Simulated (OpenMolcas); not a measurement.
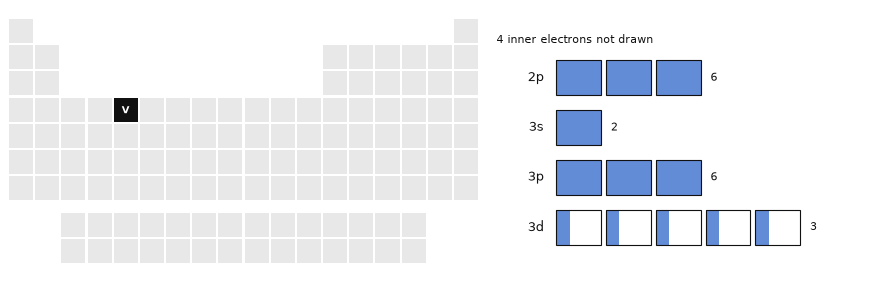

Left, the place of vanadium in the periodic table; right, the outer shells of the leading configuration of the lowest level: a box for each of the 2l + 1 orbitals, shaded by the share of the shell that is filled, with the electron count at the right.

Run report: V²⁺, multiconfigurational calculation (part 1 of 2)

System: V²⁺, among 5 point charges of −1.3 e at 1.65 Å, trigonal bipyramid (D3h), axial distortion 1.13, whose field is part of the energies.
Method: state-averaged CASSCF, active space 3 electrons in the shell 3d, basis ANO-RCC-VTZP, DKH2 scalar Hamiltonian, spin-orbit coupling by RASSI with atomic mean-field integrals (OpenMolcas).

**Input**
```
&GATEWAY
Coord
1

V 0.0 0.0 0.0
Basis=ANO-RCC-VTZP
Group=NoSym
NoMove
AngMom=0.0 0.0 0.0
AMFI
XField
5 Angstrom 0
1.650000 0.000000 0.000000 -1.300000
-0.825000 1.428942 0.000000 -1.300000
-0.825000 -1.428942 0.000000 -1.300000
0.000000 0.000000 1.864500 -1.300000
0.000000 0.000000 -1.864500 -1.300000
&SEWARD
&RASSCF
FileOrb=start.orb
Symmetry=1
Spin=4
nActEl=3 0 0
Inactive=9
Ras2=5
CIRoot=10 10 1
SDav=10
CIMx=300
Iter=120 100
PrWF=0.3
OrbListing=Nothing
MaxOrb=0
SupSym
1
15 10 11 12 13 14 27 28 29 30 31 32 33 34 35 36
LevShft=1.5
>>> COPY $Project.JobIph JOB001
&RASSCF
FileOrb=start.orb
Symmetry=1
Spin=2
nActEl=3 0 0
Inactive=9
Ras2=5
CIRoot=40 40 1
SDav=40
CIMx=300
Iter=120 100
PrWF=0.3
OrbListing=Nothing
MaxOrb=0
SupSym
1
15 10 11 12 13 14 27 28 29 30 31 32 33 34 35 36
LevShft=1.5
>>> COPY $Project.JobIph JOB002
&RASSI
NrOfJobIphs=2 10 40
1 2 3 4 5 6 7 8 9 10
1 2 3 4 5 6 7 8 9 10 11 12 13 14 15 16 17 18 19 20 21 22 23 24 25 26 27
28 29 30 31 32 33 34 35 36 37 38 39 40
IphNames
JOB001
JOB002
EJob
SpinOrbit
DIPRint=1.0
SOCoupling=1000.0
Subsets=2
Property=9
'ANGMOM' 1 'ANGMOM' 2 'ANGMOM' 3 'MLTPL  1' 1 'MLTPL  1' 2 'MLTPL  1' 3
'AMFI' 1 'AMFI' 2 'AMFI' 3
SOProperty=3
'ANGMOM' 1 'ANGMOM' 2 'ANGMOM' 3
```

The file start.orb holds starting orbitals from an earlier step. A driver script formed the levels outside the program, from RASSI's spin-orbit matrix and the active-space energies, averaged over the components of each term or state.

Run as:
```bash
OMP_NUM_THREADS=1 MOLCAS_MEM=1689 MOLCAS_PROJECT=a pymolcas a.inp > a.log  # once for each step of the input, in one work folder
```

**The program's output (extracts)**
```
--- SEWARD ---
Basis set label: V.ANO-RCC...6S5P3D2F1G.

      Electronic valence basis set:
      ------------------
      Associated Effective Charge  23.000000 au
      Associated Actual Charge     23.000000 au
      Nuclear Model: Point charge

      Shell  nPrim  nBasis  Cartesian Spherical Contaminant
         s      21       6        X
         p      15       5        X
         d      10       3                 X
         f       6       2                 X
         g       4       1                 X
                  Relativistic Douglas-Kroll-Hess integrals:
                    - DKH order of Hamiltonian: 2
                    - DKH order of Properties : 0
                  Atomic mean-field integrals
--- RASSCF ---
Wave function specifications:
      -----------------------------

      Number of closed shell electrons          18
      Number of electrons in active shells       3
      Max number of holes in RAS1 space          0
      Max nr of electrons in RAS3 space          0
      Number of inactive orbitals                9
      Number of active orbitals                  5
      Number of secondary orbitals              45
      Spin quantum number                      1.5
      State symmetry                             1
Orbital specifications:
      -----------------------

      Symmetry species                           1
                                                 a
      Frozen orbitals                            0
      Inactive orbitals                          9
      Active orbitals                            5
      RAS1 orbitals                              0
      RAS2 orbitals                              5
      RAS3 orbitals                              0
      Secondary orbitals                        45
      Deleted orbitals                           0
      Number of basis functions                 59
      Number of CSFs                            10
      Number of root(s) required                10
      Iter CI   SX   CI       RASSCF       Energy    max ROT     max BLB   max BLB  Level Ln srch  Step   QN
          iter iter root      energy       change     param      element    value   shift minimum  type update
 Nr of preliminary CI iterations:   1
        1   1   10    0  -951.36777757    0.00E+00  -7.99E-02    7  21 1 -1.26E-01*  0.96   0.00    SX    NO
        2   1   10    0  -951.39456051   -2.68E-02* -3.28E-02    6  17 1 -4.09E-02*  1.01   0.00    SX    NO
        3   1    9    0  -951.39745708   -2.90E-03* -2.35E-02   12  29 1  1.93E-02*  1.00   0.00    SX    NO
        4   1    9    0  -951.39851405   -1.06E-03* -1.51E-02   12  29 1  1.20E-02*  1.00   0.00    SX    NO
        5   1    8    0  -951.39899552   -4.81E-04* -2.14E-02   12  29 1  7.76E-03*  1.00   2.50    LS   YES
        6   1    8    0  -951.39936991   -3.74E-04* -1.11E-02    6  17 1  2.12E-03*  1.00   1.53    LS   YES
        7   1    8    0  -951.39942156   -5.16E-05*  2.71E-03    6  17 1  4.17E-03*  1.00   1.03    QN   YES
        8   1    8    0  -951.39945330   -3.17E-05* -4.00E-03    6  17 1  1.37E-03*  1.00   2.50    LS   YES
        9   1    8    0  -951.39947127   -1.80E-05*  2.02E-03    6  17 1 -2.77E-03*  1.00   1.02    QN   YES
       10   1    8    0  -951.39948131   -1.00E-05* -1.28E-03    8  25 1 -1.13E-03*  1.00   1.64    LS   YES
       11   1    7    0  -951.39948310   -1.79E-06* -6.02E-04    2  17 1 -7.61E-04*  1.00   1.00    QN   YES
       12   1    7    0  -951.39948495   -1.85E-06*  2.48E-04   12  34 1 -2.45E-04*  1.00   1.41    LS   YES
       13   1    6    0  -951.39948512   -1.72E-07* -5.84E-05    6  15 1 -1.30E-04*  1.00   1.00    QN   YES
       14   1    5    0  -951.39948514   -2.14E-08* -3.01E-05    6  15 1 -4.73E-05   1.00   1.50    QN   YES
       15   1    5    0  -951.39948515   -4.29E-09   9.86E-06    2  17 1 -8.31E-06   1.00   1.11    QN   YES
      Convergence after 15 iterations
       16   1    5    0  -951.39948515   -3.71E-10   9.86E-06    6  43 1  5.06E-06   1.00   1.11    QN   YES
      Natural orbitals and occupation numbers for root  1
      sym 1:   1.000000   1.000000  -0.000000   1.000000  -0.000000
      Natural orbitals and occupation numbers for root  2
      sym 1:   0.000000   1.000000  -0.000000   1.000000   1.000000
      Natural orbitals and occupation numbers for root  3
      sym 1:   0.251798   0.251798   1.000000   0.748202   0.748202
::    RASSCF root number  1 Total energy:   -951.44623647
::    RASSCF root number  2 Total energy:   -951.44623646
::    RASSCF root number  3 Total energy:   -951.41392123
::    RASSCF root number  4 Total energy:   -951.41392123
::    RASSCF root number  5 Total energy:   -951.40815647
::    RASSCF root number  6 Total energy:   -951.40815647
::    RASSCF root number  7 Total energy:   -951.40092330
::    RASSCF root number  8 Total energy:   -951.35348483
::    RASSCF root number  9 Total energy:   -951.35348483
::    RASSCF root number 10 Total energy:   -951.35033020
--- RASSCF ---
Wave function specifications:
      -----------------------------

      Number of closed shell electrons          18
      Number of electrons in active shells       3
      Max number of holes in RAS1 space          0
      Max nr of electrons in RAS3 space          0
      Number of inactive orbitals                9
      Number of active orbitals                  5
      Number of secondary orbitals              45
      Spin quantum number                      0.5
      State symmetry                             1
Orbital specifications:
      -----------------------

      Symmetry species                           1
                                                 a
      Frozen orbitals                            0
      Inactive orbitals                          9
      Active orbitals                            5
      RAS1 orbitals                              0
      RAS2 orbitals                              5
      RAS3 orbitals                              0
      Secondary orbitals                        45
      Deleted orbitals                           0
      Number of basis functions                 59
      Number of CSFs                            40
      Number of root(s) required                40
      Iter CI   SX   CI       RASSCF       Energy    max ROT     max BLB   max BLB  Level Ln srch  Step   QN
          iter iter root      energy       change     param      element    value   shift minimum  type update
 Nr of preliminary CI iterations:   1
        1   1    7    0  -951.30883423    0.00E+00  -1.17E-02   12  29 1 -1.01E-02*  0.98   0.00    SX    NO
        2   1    9    0  -951.30999203   -1.16E-03*  6.37E-03    8  22 1 -9.62E-03*  0.97   0.00    SX    NO
        3   1    8    0  -951.31043070   -4.39E-04*  4.56E-03    9  21 1 -4.56E-03*  0.97   0.00    SX    NO
        4   1    8    0  -951.31063493   -2.04E-04*  3.13E-03    9  21 1 -3.10E-03*  0.96   0.00    SX    NO
        5   1    8    0  -951.31073229   -9.74E-05* -4.57E-03    9  21 1 -2.02E-03*  0.96   2.50    LS   YES
        6   1    7    0  -951.31081022   -7.79E-05* -2.31E-03    9  21 1 -4.95E-04*  0.96   1.51    LS   YES
        7   1    7    0  -951.31082035   -1.01E-05*  5.54E-04   12  29 1  5.61E-04*  0.95   1.01    QN   YES
        8   1    7    0  -951.31082132   -9.68E-07*  6.22E-04   12  29 1  3.23E-04*  0.95   2.12    LS   YES
        9   1    7    0  -951.31082169   -3.76E-07*  2.19E-04   12  34 1  1.85E-04*  0.95   1.00    QN   YES
       10   1    6    0  -951.31082182   -1.24E-07*  2.58E-04   12  34 1  1.05E-04*  0.95   2.18    LS   YES
       11   1    6    0  -951.31082187   -5.13E-08* -3.98E-05    6  17 1  1.18E-04*  0.95   1.00    QN   YES
       12   1    5    0  -951.31082188   -1.20E-08*  1.42E-05    5  21 1 -1.84E-05   0.95   1.12    QN   YES
       13   1    5    0  -951.31082188   -9.12E-10  -8.97E-06    7  26 1 -7.22E-06   0.95   1.49    QN   YES
      Convergence after 13 iterations
       14   1    5    0  -951.31082188   -3.33E-10  -8.97E-06    4  22 1  4.48E-06   0.95   1.49    QN   YES
      Natural orbitals and occupation numbers for root  1
      sym 1:   0.174770   1.719641   0.010257   0.925327   0.170005
      Natural orbitals and occupation numbers for root  2
      sym 1:   0.174770   1.719641   0.010257   0.925327   0.170005
      Natural orbitals and occupation numbers for root  3
      sym 1:   0.507987   0.984025   0.015975   0.984025   0.507988
::    RASSCF root number  1 Total energy:   -951.38602449
::    RASSCF root number  2 Total energy:   -951.38602449
::    RASSCF root number  3 Total energy:   -951.38042868
::    RASSCF root number  4 Total energy:   -951.38042868
::    RASSCF root number  5 Total energy:   -951.37891835
::    RASSCF root number  6 Total energy:   -951.37489849
::    RASSCF root number  7 Total energy:   -951.37489849
::    RASSCF root number  8 Total energy:   -951.36393231
::    RASSCF root number  9 Total energy:   -951.35741142
::    RASSCF root number 10 Total energy:   -951.35741142
::    RASSCF root number 11 Total energy:   -951.34763038
::    RASSCF root number 12 Total energy:   -951.34763038
::    RASSCF root number 13 Total energy:   -951.34112939
::    RASSCF root number 14 Total energy:   -951.34112939
::    RASSCF root number 15 Total energy:   -951.33754821
::    RASSCF root number 16 Total energy:   -951.33754821
::    RASSCF root number 17 Total energy:   -951.33203955
::    RASSCF root number 18 Total energy:   -951.33203955
::    RASSCF root number 19 Total energy:   -951.33058587
::    RASSCF root number 20 Total energy:   -951.32997197
::    RASSCF root number 21 Total energy:   -951.32997197
::    RASSCF root number 22 Total energy:   -951.31640796
::    RASSCF root number 23 Total energy:   -951.31640796
::    RASSCF root number 24 Total energy:   -951.31192117
::    RASSCF root number 25 Total energy:   -951.30390032
::    RASSCF root number 26 Total energy:   -951.30390032
::    RASSCF root number 27 Total energy:   -951.29573518
::    RASSCF root number 28 Total energy:   -951.29573517
::    RASSCF root number 29 Total energy:   -951.27679510
::    RASSCF root number 30 Total energy:   -951.27679510
```

(Continued in part 2.) Outcome of the run: converged.

Run time: the OpenMolcas run behind this took 70 s on one thread of Intel Xeon Platinum 8488C (Sapphire Rapids). The host was shared with other jobs.
